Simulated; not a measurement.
Run report: CoI$_{2}$, single-point calculation

- system: CoI$_{2}$, multiplicity 4
- method: UKS PBE0-D4/def2-TZVP

The geometry comes from this level: PBE0-D4/def2-TZVP.

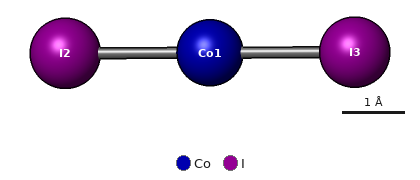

The structure (ball-and-stick view, seen at a tilt; atoms are numbered from 1 in the order of the input). Sticks mark near contacts. Bond lengths as drawn: Co–I 2.42 Å.

Input:
```yaml
crystal:
  periodic: [false, false, false]
  atoms:
    - {symbol: Co, position_ang: [0.000023, 0.000046, -0.000001]}
    - {symbol: I, position_ang: [2.130257, -1.114897, -0.281831]}
    - {symbol: I, position_ang: [-2.130280, 1.114851, 0.281832]}
basis:
  gaussian: {orbitals: def2-TZVP, initial_orbitals: start.molden}
magnetization: {spin_polarized: true, initial_magnetization: 3}
hamiltonian: {xc: pbe0, dispersion: d4}
scf: {omitted_lower_state_checks: [starts]}
output: {orbitals: {seedname: orbitals}}
```

Hardware: 4 threads of Arm Neoverse N1, 23 GiB of memory available, shared host.

Launch command:
```bash
dft run in.yaml --threads 4 --pin off --events-out ev --progress --plain --max-ram 3916MiB
```

Output:
```
Functional definition: PBE0
  name "PBE0"
  cite "Adamo & Barone, J. Chem. Phys. 110, 6158 (1999) doi:10.1063/1.478522"
  cite "Perdew, Burke & Ernzerhof, Phys. Rev. Lett. 77, 3865 (1996) doi:10.1103/PhysRevLett.77.3865"
  parent pbe
  parameter a = 0.25
  parameter kappa = 0.804
  parameter beta = 0.06672455060314922
  exchange = (1 - a)*pbe_x(kappa = kappa, mu = beta*pi^2/3) + a*exact_x
  correlation = pbe_c(beta = beta)
these checks for a lower state are left out or cut short: starts
1403 factors; integrals over basis functions are off by at most 3.4e-4 eV
mean field evaluation 1: about -53825.7718 eV, gradient 5.2e1 eV
mean field evaluation 2: about -53826.6648 eV, gradient 1.9e0 eV
mean field evaluation 4: about -53826.7930 eV, gradient 3.2e-1 eV
mean field evaluation 8: about -53826.7939 eV, gradient 1.5e-5 eV
mean field -53826.79385623 eV, -1978.0981891051 hartree, gradient 1.0e-6 eV, S^2 3.762876; 0 other end points of the search recorded, 0 dependent functions left out
reference -53826.79388017 eV, -1978.0981899850 hartree; 40, 37 occupied and 105, 108 virtual orbitals, 1403 factors
Total energy: -53826.88166727 eV, -1978.1014161012 hartree
Checks for a lower state left out: starts
```

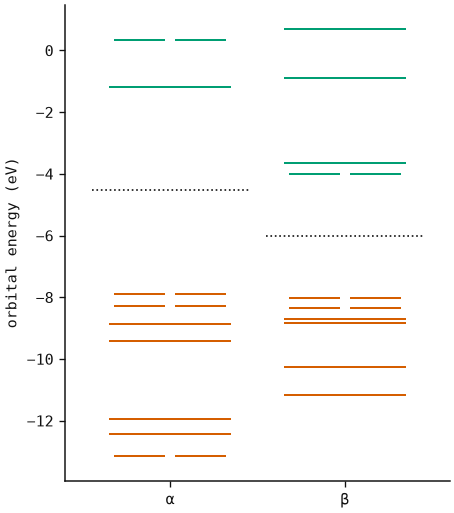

Orbital energies near the frontier for α and β spins; the dotted line parts filled from empty levels, and levels within 0.02 eV of each other stand side by side. α: highest filled −7.89 eV, lowest empty −1.18 eV, 6.71 eV apart; β: highest filled −8.01 eV, lowest empty −4.00 eV, 4.01 eV apart.

Key numbers:

| quantity | value |
| --- | --- |
| outcome | converged |
| total energy | −53826.8817 eV |
| mean-field energy | −53826.7939 eV |
| dispersion energy | −0.0878 eV |
| ⟨S²⟩ | 3.763 |
| SCF solution under orbital rotations | stable |
| HOMO (either spin) | −7.89 eV |
| LUMO (either spin) | −4.00 eV |
| wall time | 49 s (CPU time 3.2 min) |
| peak memory | 0.78 GiB |
